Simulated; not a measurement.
# Single-point calculation of Ti

System: Ti (slab, 9 atoms in the cell).
Method: DFT PBE, scalar-relativistic, plane waves, PAW, PAW set soft_1, no spin polarisation.

The structure derives from a Materials Project entry. Figures and captions count atoms from 1; the log counts them from 0 in places.

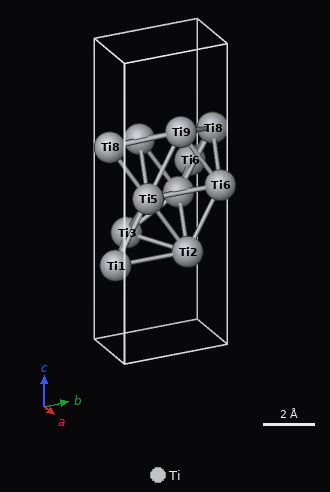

**Figure 1.** The structure (ball-and-stick view of the cell of the calculation, with the vacuum cut short, seen slightly off an axis; atoms are numbered from 1 in the order of the input). An atom can appear more than once, as a periodic image. Near neighbours in the periodic cell (some may lie outside the picture): Ti has 7 Ti at 2.64 to 3.03 Å; Ti has 10 Ti at 2.72 to 3.04 Å; Ti has 9 Ti at 2.64 to 3.04 Å; Ti has 11 Ti at 2.64 to 3.01 Å; Ti has 14 Ti at 2.72 to 3.01 Å.

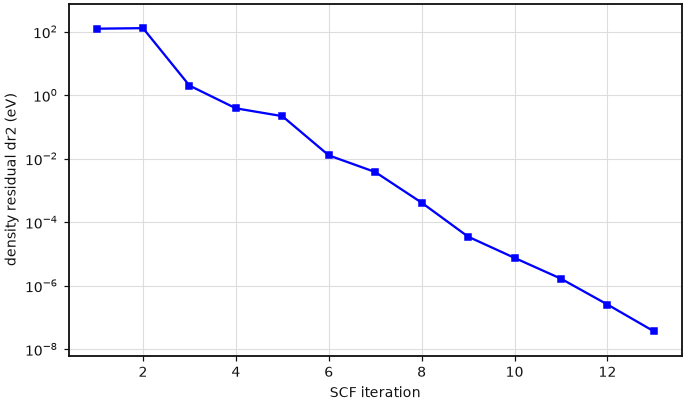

**Figure 2.** Convergence of the self-consistent field: density residual dr2 against the SCF iteration. The residual falls almost steadily, with no more than small rises.

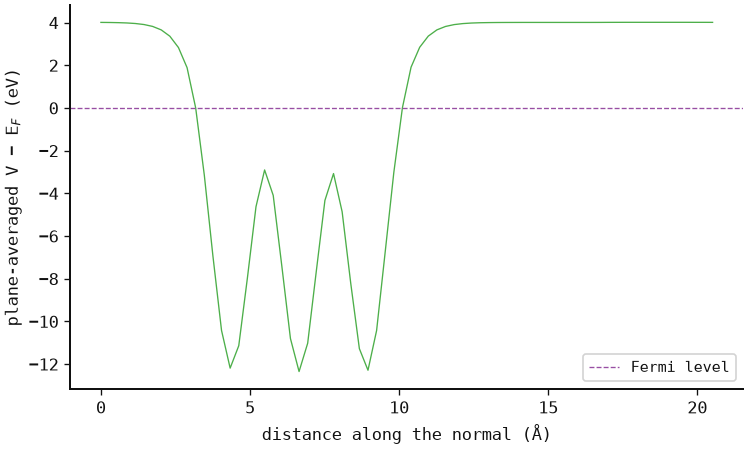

**Figure 3.** Plane average of the electrostatic potential energy of an electron across the cell, from the Fermi level. The vacuum level lies 4.01 eV above the Fermi level.

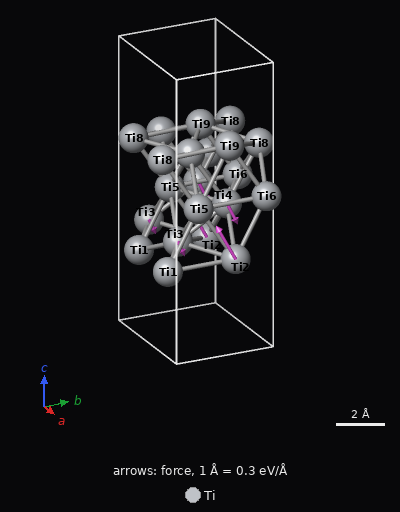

**Figure 4.** Forces on the atoms as pink arrows (ball-and-stick view of the 2 × 1 repeat of the cell, with the vacuum cut short, seen slightly off an axis; atoms are numbered from 1 in the order of the input); the smallest are left out. The largest act on Ti2 (0.52 eV/Å); Ti4 (0.32 eV/Å); Ti3 (0.21 eV/Å). The geometry is not a stationary point of this energy.

These pictures come from the run below.

### Input
```yaml
crystal:
  lattice:
    - [4.5793473384, 0.0, 0.0]
    - [-2.2896736692, 4.8731803162, 0.0]
    - [0.0, 0.0, 20.8008028743]
  atoms:
    - { symbol: Ti, position: [0.5259511638, 0.0519023277, 0.1923002696] }
    - { symbol: Ti, position: [0.8311413966, 0.6622827932, 0.2107665516] }
    - { symbol: Ti, position: [0.1363316294, 0.2726632588, 0.2292328336] }
    - { symbol: Ti, position: [0.3570925604, 0.7141851209, 0.3030979614] }
    - { symbol: Ti, position: [0.6640848036, 0.3281368293, 0.3193552712] }
    - { symbol: Ti, position: [0.9697449199, 0.9393324566, 0.3378269323] }
    - { symbol: Ti, position: [0.1905287717, 0.3816414157, 0.4115069868] }
    - { symbol: Ti, position: [0.5011079537, 0.0025593275, 0.4254608481] }
    - { symbol: Ti, position: [0.8026484483, 0.6055378328, 0.447136725] }
basis:
  ecutwfc: 420
kpoints:
  mp_grid: { grid: [7, 6, 1] }
hamiltonian:
  xc: pbe
  pseudopotentials: { kind: paw, paw: { folder: soft_1 } }
scf:
  occupations: { method: gaussian, width: 0.1 }
output:
  forces: true
  eigenvalues: true
efield:
  axis: 3
  dipole_correction: true
  ramp_width: 0.04
```

Launched with:
```bash
dft run input.yaml --threads 4 --pin off --max-ram 12288MiB --backend cpu --events-out ev --progress --plain --runs-dir out
```

### The program's output
```
Engine: dft, x86_64-unknown-linux-gnu
Pseudopotentials: kind: paw
Pseudopotential: Ti, paw, valence charge 12, recommended cutoff 420 eV (normal), [file]
Functional definition: PBE
  parameter kappa = 0.804
  parameter beta = 0.06672455060314922
  exchange = pbe_x(kappa = kappa, mu = beta*pi^2/3)
  correlation = pbe_c(beta = beta)
Crystal: 9 atoms, lattice volume = 464.190 Å³
Basis set: ecut = 420 eV, 9023 PW (Γ), exchange–correlation on 64×72×288 points (8 copies of the dense FFT grid, shifted against one another)
Bands: 65, of which v1, the nominal top of the filled ones, is band 54 counted from 1 (53 counted from 0)
Symmetry: 1 space group operations
Space group: P1 (ITA 1), of the structure as read, at distance tolerance 7.7e-5 Å
k-points: 22 of 42 (time reversal used)
Non-local potential: Ti, projectors of the file, l = 0: 3, l = 1: 2, l = 2: 3, l = 3: 1
PAW form: soft (Blöchl's): semilocal exchange-correlation on the pseudo side does not see the compensation charge
PAW one-centre angular grid: Ti, 590 points (default); XC on 64 Gauss nodes
Initial density: superposition of atomic densities (neutral atoms: chi_scale 0, normalization atom)
Initial wavefunctions: pseudopotential atomic-orbital guess
Functional: x = pbe(κ = 0.804, μ = 0.2195149727645171), c = pbe(β = 0.06672455060314922)
SCF iter   1: F=—  HF=-22501.197602 eV  |F-HF|=—  |Δ(HF+E_count)|=         —  Δρ=5.94e-2  dr2=1.25e2  ethr=3.10e-3  p=-0.000 e·Å  D=-2.51e-7 V/Å  ΔV_dip=0.00 eV  dr2_dipole=1.08e-1  V_vac-E_F(+/−)=7.91/7.91 eV  ⟨swp⟩=10.5  Hψ=6877  notcnv=0
efield: sawtooth ramp at fractional position 0.7997 (placed from the atoms, in the widest stretch of the axis that holds none; the zero of the levels goes with the place), width 0.0400; the density the first Hamiltonian is built on has a dipole p = -0.000 e·Å; the dipole correction subtracts the counter field D = -2.51e-7 V/Å, which shifts the + side's vacuum level by +0.00 eV against the − side's; the planar-averaged density in the ramp window peaks in size at 4.1e-7 e/Å³
preconditioner: auto → LDOS  [metal: Δε(μ)=0.009 eV  Ē_g=2.662 eV  σ=0.100 eV  W_gap=0.05  n_scr=72 (ndim 8)  ℏωp=10.3 eV  f_vac=0.554  D(μ)=14.67/eV (n_scr^D=104)  β→1.0]
SCF iter   2: F=—  HF=-22498.342733 eV  |F-HF|=—  |Δ(HF+E_count)|=    2.85e0  Δρ=5.83e-2  dr2=1.30e2  ethr=3.10e-3  p=-0.078 e·Å  D=-3.04e-2 V/Å  ΔV_dip=0.63 eV  dr2_dipole=3.71e0  V_vac-E_F(+/−)=1.80/1.16 eV  ⟨swp⟩=10.5  Hψ=6027  notcnv=0  defer=49
SCF iter   3: F=—  HF=-22491.490322 eV  |F-HF|=—  |Δ(HF+E_count)|=    6.85e0  Δρ=1.38e-2  dr2=2.02e0  ethr=3.10e-3  p=-0.025 e·Å  D=-9.85e-3 V/Å  ΔV_dip=0.20 eV  dr2_dipole=1.05e-1  V_vac-E_F(+/−)=4.43/4.22 eV  ⟨swp⟩=7.5  Hψ=4270  notcnv=0  defer=50
SCF iter   4: F=—  HF=-22491.487329 eV  |F-HF|=—  |Δ(HF+E_count)|=   2.99e-3  Δρ=4.72e-3  dr2=3.88e-1  ethr=1.87e-3  p=-0.013 e·Å  D=-5.15e-3 V/Å  ΔV_dip=0.11 eV  dr2_dipole=6.19e-3  V_vac-E_F(+/−)=4.53/4.42 eV  ⟨swp⟩=4.8  Hψ=2546  notcnv=0  defer=47
SCF iter   5: F=—  HF=-22491.479595 eV  |F-HF|=—  |Δ(HF+E_count)|=   7.73e-3  Δρ=4.71e-3  dr2=2.20e-1  ethr=3.59e-4  p=-0.006 e·Å  D=-2.48e-3 V/Å  ΔV_dip=0.05 eV  dr2_dipole=1.17e-4  V_vac-E_F(+/−)=4.22/4.17 eV  ⟨swp⟩=3.5  Hψ=2073  notcnv=0  defer=42
SCF iter   6: F=—  HF=-22491.467381 eV  |F-HF|=—  |Δ(HF+E_count)|=   1.22e-2  Δρ=1.17e-3  dr2=1.28e-2  ethr=2.04e-4  p=-0.003 e·Å  D=-1.20e-3 V/Å  ΔV_dip=0.02 eV  dr2_dipole=7.02e-5  V_vac-E_F(+/−)=4.12/4.09 eV  ⟨swp⟩=2.1  Hψ=1776  notcnv=0  defer=42
SCF iter   7: F=—  HF=-22491.467859 eV  |F-HF|=—  |Δ(HF+E_count)|=   4.78e-4  Δρ=4.85e-4  dr2=3.82e-3  ethr=1.19e-5  p=-0.001 e·Å  D=-4.00e-4 V/Å  ΔV_dip=0.01 eV  dr2_dipole=4.43e-7  V_vac-E_F(+/−)=4.08/4.07 eV  ⟨swp⟩=2.3  Hψ=1852  notcnv=0  defer=41
SCF iter   8: F=—  HF=-22491.467850 eV  |F-HF|=—  |Δ(HF+E_count)|=   9.11e-6  Δρ=1.77e-4  dr2=4.14e-4  ethr=3.53e-6  p=0.000 e·Å  D=1.99e-5 V/Å  ΔV_dip=-0.00 eV  dr2_dipole=3.13e-7  V_vac-E_F(+/−)=4.04/4.04 eV  ⟨swp⟩=2.0  Hψ=1618  notcnv=0  defer=41
SCF iter   9: F=—  HF=-22491.467891 eV  |F-HF|=—  |Δ(HF+E_count)|=   4.08e-5  Δρ=6.30e-5  dr2=3.52e-5  ethr=3.83e-7  p=0.001 e·Å  D=2.34e-4 V/Å  ΔV_dip=-0.00 eV  dr2_dipole=1.38e-6  V_vac-E_F(+/−)=4.01/4.02 eV  ⟨swp⟩=2.8  Hψ=1824  notcnv=0  defer=41
SCF iter  10: F=—  HF=-22491.468139 eV  |F-HF|=—  |Δ(HF+E_count)|=   2.48e-4  Δρ=3.29e-5  dr2=7.56e-6  ethr=3.26e-8  p=0.001 e·Å  D=2.60e-4 V/Å  ΔV_dip=-0.01 eV  dr2_dipole=6.15e-8  V_vac-E_F(+/−)=4.01/4.01 eV  ⟨swp⟩=2.9  Hψ=1902  notcnv=0  defer=41
SCF iter  11: F=—  HF=-22491.468141 eV  |F-HF|=—  |Δ(HF+E_count)|=   2.03e-6  Δρ=1.31e-5  dr2=1.67e-6  ethr=7.00e-9  p=0.001 e·Å  D=2.58e-4 V/Å  ΔV_dip=-0.01 eV  dr2_dipole=5.05e-9  V_vac-E_F(+/−)=4.01/4.01 eV  ⟨swp⟩=2.0  Hψ=1798  notcnv=0  defer=41
SCF iter  12: F=—  HF=-22491.468141 eV  |F-HF|=—  |Δ(HF+E_count)|=   3.21e-7  Δρ=5.44e-6  dr2=2.57e-7  ethr=1.54e-9  p=0.001 e·Å  D=2.52e-4 V/Å  ΔV_dip=-0.01 eV  dr2_dipole=3.64e-9  V_vac-E_F(+/−)=4.01/4.01 eV  ⟨swp⟩=2.0  Hψ=1803  notcnv=0  defer=41
SCF iter  13: F=-22491.468141 eV  HF=-22491.468141 eV  |F-HF|=7.65e-9  |Δ(HF+E_count)|=   6.64e-8  Δρ=2.19e-6  dr2=3.68e-8  ethr=9.26e-11  p=0.001 e·Å  D=2.46e-4 V/Å  ΔV_dip=-0.01 eV  dr2_dipole=1.63e-10  V_vac-E_F(+/−)=4.01/4.01 eV  ⟨swp⟩=24.9  Hψ=7973  notcnv=0
SCF 1 converged in 13 iterations: F = -22491.468141 eV  dr2 = 3.68e-8
  greatest PAW one-centre occupation: 0.999 electrons in one spin orbital (limit 2), on the Ti atom at site 4 (counted from 0), in its partial waves of l = 0
SCF converged after 13 iterations
Free energy (F): -22491.468141 eV
Harris-Foulkes:  -22491.468141 eV  (|F-HF|=7.65e-9)
Internal energy: -22491.378505 eV  (E = F + TS)
E sigma→0 (E₀):  -22491.423323 eV
Entropy (-TS):   -0.089636 eV (-9.960 meV/atom)
Fermi energy:    1.912390 eV
Dipole field:    D = 0.000235 V/Å  (p = 0.000603 e·Å, saw-weighted, corrected)
Work function:   Φ+ = 4.0078 eV   Φ− = 4.0127 eV
Levels:          The Fermi level and band energies are counted from a zero that moves with the ramp; work functions are not
--- Per-component energies (eV) ---
  E_band       = -2644.401304
  E_kinetic    = 2525.682776
  E_local      = -84297.931184  (includes V_loc(G=0)·N_el)
  E_nonlocal   = 548.508174
  E_hartree    = 40723.731063
  E_xc         = -1038.666196
  E_vxc        = -1299.878676  (∫ρ·V_xc dr)
  E_paw        = -9381.452712  (= ΣΔE_a)
  E_vpaw       = -1568.244777  (= ΣTr[D̂ρ^β])
  E_aug_tail   = -0.000713  (compensation charges beyond the density's cutoff)
  E_efield     = 0.000000  (sawtooth field / dipole correction)
  E_vefield    = 0.000046  (∫n·V_field dr)
  E_ewald      = 28428.750287
  E_smearing   = -0.089636  (= −TS)
  E_closure    = -0.000000  (closes the sum)
  Σ components = -22491.468141   (vs F -22491.468141, Δ=0.00e0)
--- Forces (eV/Å), atoms counted from 1 ---
  atom   1  Ti    -0.00329466     0.01097504     0.03320141
  atom   2  Ti     0.00077003    -0.25912235     0.45164588
  atom   3  Ti     0.00510155     0.08958290    -0.19451293
  atom   4  Ti    -0.00282673     0.14528770    -0.28370089
  atom   5  Ti     0.00011520     0.00626690    -0.00659049
  atom   6  Ti     0.00105291     0.00886463    -0.00149458
  atom   7  Ti    -0.00160402    -0.01051983     0.00039361
  atom   8  Ti    -0.00023650     0.00164723    -0.00012549
  atom   9  Ti     0.00092161     0.00702790     0.00117971
  max |Σ_I F_I| component: 1.01e-5 eV/Å
--- Band table (eV; the first three rows and the last of 22) ---
  k-point 0: bands = ["-55.0057", "-54.9572", "-54.9213", "-54.8950", "-54.7359", "-54.6499", "-54.5871", "-54.5627", "-54.5226", "-31.4250", "-31.3780", "-31.3640", "-31.3476", "-31.3429", "-31.3241", "-31.3021", "-31.2738", "-31.2560", "-31.2352", "-31.1665", "-31.1194", "-31.1046", "-31.0790", "-31.0597", "-31.0261", "-30.9640", "-30.9493", "-30.9085", "-30.8687", "-30.7636", "-30.7068", "-30.6714", "-30.6561", "-30.6375", "-30.6024", "-30.5718", "-3.5336", "-2.0547", "-0.7212", "-0.0286", "0.3701", "0.3757", "0.6461", "0.7540", "0.7843", "0.8286", "0.9172", "1.0665", "1.1773", "1.3048", "1.3755", "1.8070", "1.8856", "1.9483", "2.0254", "2.2453", "2.2621", "2.3385", "2.4253", "2.4291", "2.7702", "2.9283", "3.0192", "3.1081", "3.1218"]
  k-point 1: bands = ["-55.0035", "-54.9542", "-54.9230", "-54.8975", "-54.7338", "-54.6493", "-54.5893", "-54.5724", "-54.5143", "-31.4217", "-31.3925", "-31.3809", "-31.3588", "-31.3571", "-31.3110", "-31.2656", "-31.2621", "-31.2345", "-31.2318", "-31.1662", "-31.1268", "-31.1119", "-31.0697", "-31.0381", "-31.0080", "-30.9987", "-30.9608", "-30.9172", "-30.8598", "-30.7603", "-30.7124", "-30.6789", "-30.6592", "-30.6398", "-30.6048", "-30.5767", "-3.3280", "-1.8671", "-0.5748", "-0.2354", "0.2299", "0.2768", "0.4861", "0.5909", "0.7456", "0.7684", "0.8912", "1.0197", "1.1566", "1.1675", "1.3137", "1.7908", "1.8561", "1.8877", "1.9964", "2.2101", "2.3012", "2.3717", "2.4559", "2.6046", "2.8887", "2.9302", "2.9964", "3.0121", "3.1612"]
  k-point 2: bands = ["-54.9990", "-54.9472", "-54.9268", "-54.9035", "-54.7292", "-54.6472", "-54.6004", "-54.5809", "-54.5034", "-31.4330", "-31.4125", "-31.3883", "-31.3868", "-31.3452", "-31.2846", "-31.2485", "-31.2343", "-31.2082", "-31.2007", "-31.1591", "-31.1261", "-31.1191", "-31.0588", "-31.0458", "-31.0187", "-31.0030", "-30.9788", "-30.9244", "-30.8414", "-30.7704", "-30.7282", "-30.6865", "-30.6655", "-30.6444", "-30.6078", "-30.5870", "-2.7421", "-1.3396", "-0.9248", "-0.2178", "-0.1085", "0.1433", "0.1934", "0.3237", "0.5996", "0.6575", "0.7193", "0.8676", "1.0141", "1.2223", "1.2430", "1.6689", "1.7380", "1.7600", "2.0153", "2.0254", "2.4156", "2.4782", "2.4922", "2.7625", "2.9097", "2.9995", "3.0462", "3.0504", "3.3510"]
  k-point 21: bands = ["-54.9972", "-54.9381", "-54.9185", "-54.9017", "-54.7250", "-54.6407", "-54.6007", "-54.5672", "-54.5500", "-31.4518", "-31.4091", "-31.4013", "-31.3817", "-31.3570", "-31.3358", "-31.3088", "-31.2743", "-31.2013", "-31.1752", "-31.1489", "-31.1069", "-31.0805", "-31.0555", "-31.0101", "-30.9933", "-30.9289", "-30.9097", "-30.8528", "-30.8258", "-30.7959", "-30.7645", "-30.7459", "-30.7316", "-30.7234", "-30.5834", "-30.5554", "-2.1122", "-0.8639", "-0.5629", "-0.3641", "-0.3129", "0.1684", "0.2702", "0.5485", "0.7284", "0.8949", "1.1165", "1.2214", "1.2895", "1.3385", "1.4110", "1.5882", "1.7229", "1.8660", "1.9882", "2.1335", "2.1832", "2.2612", "2.4016", "2.5278", "2.5806", "2.6168", "2.7326", "2.7976", "3.0799"]
```

### Summary

```csv
quantity,value
outcome,converged
electrons treated,108
free energy,−22491.4681 eV
"work function, top face",4.01 eV
"work function, bottom face",4.01 eV
Fermi energy,1.912 eV
gap on the k-point mesh,none (metallic)
work function (upper face),4.01 eV
largest force (length of the vector),0.521 eV/Å
hardware,"4 threads of Intel Xeon (Sapphire Rapids), 32 GiB of memory available, shared host"
wall time,16 s (CPU time 64 s)
peak memory,1.2 GiB
```
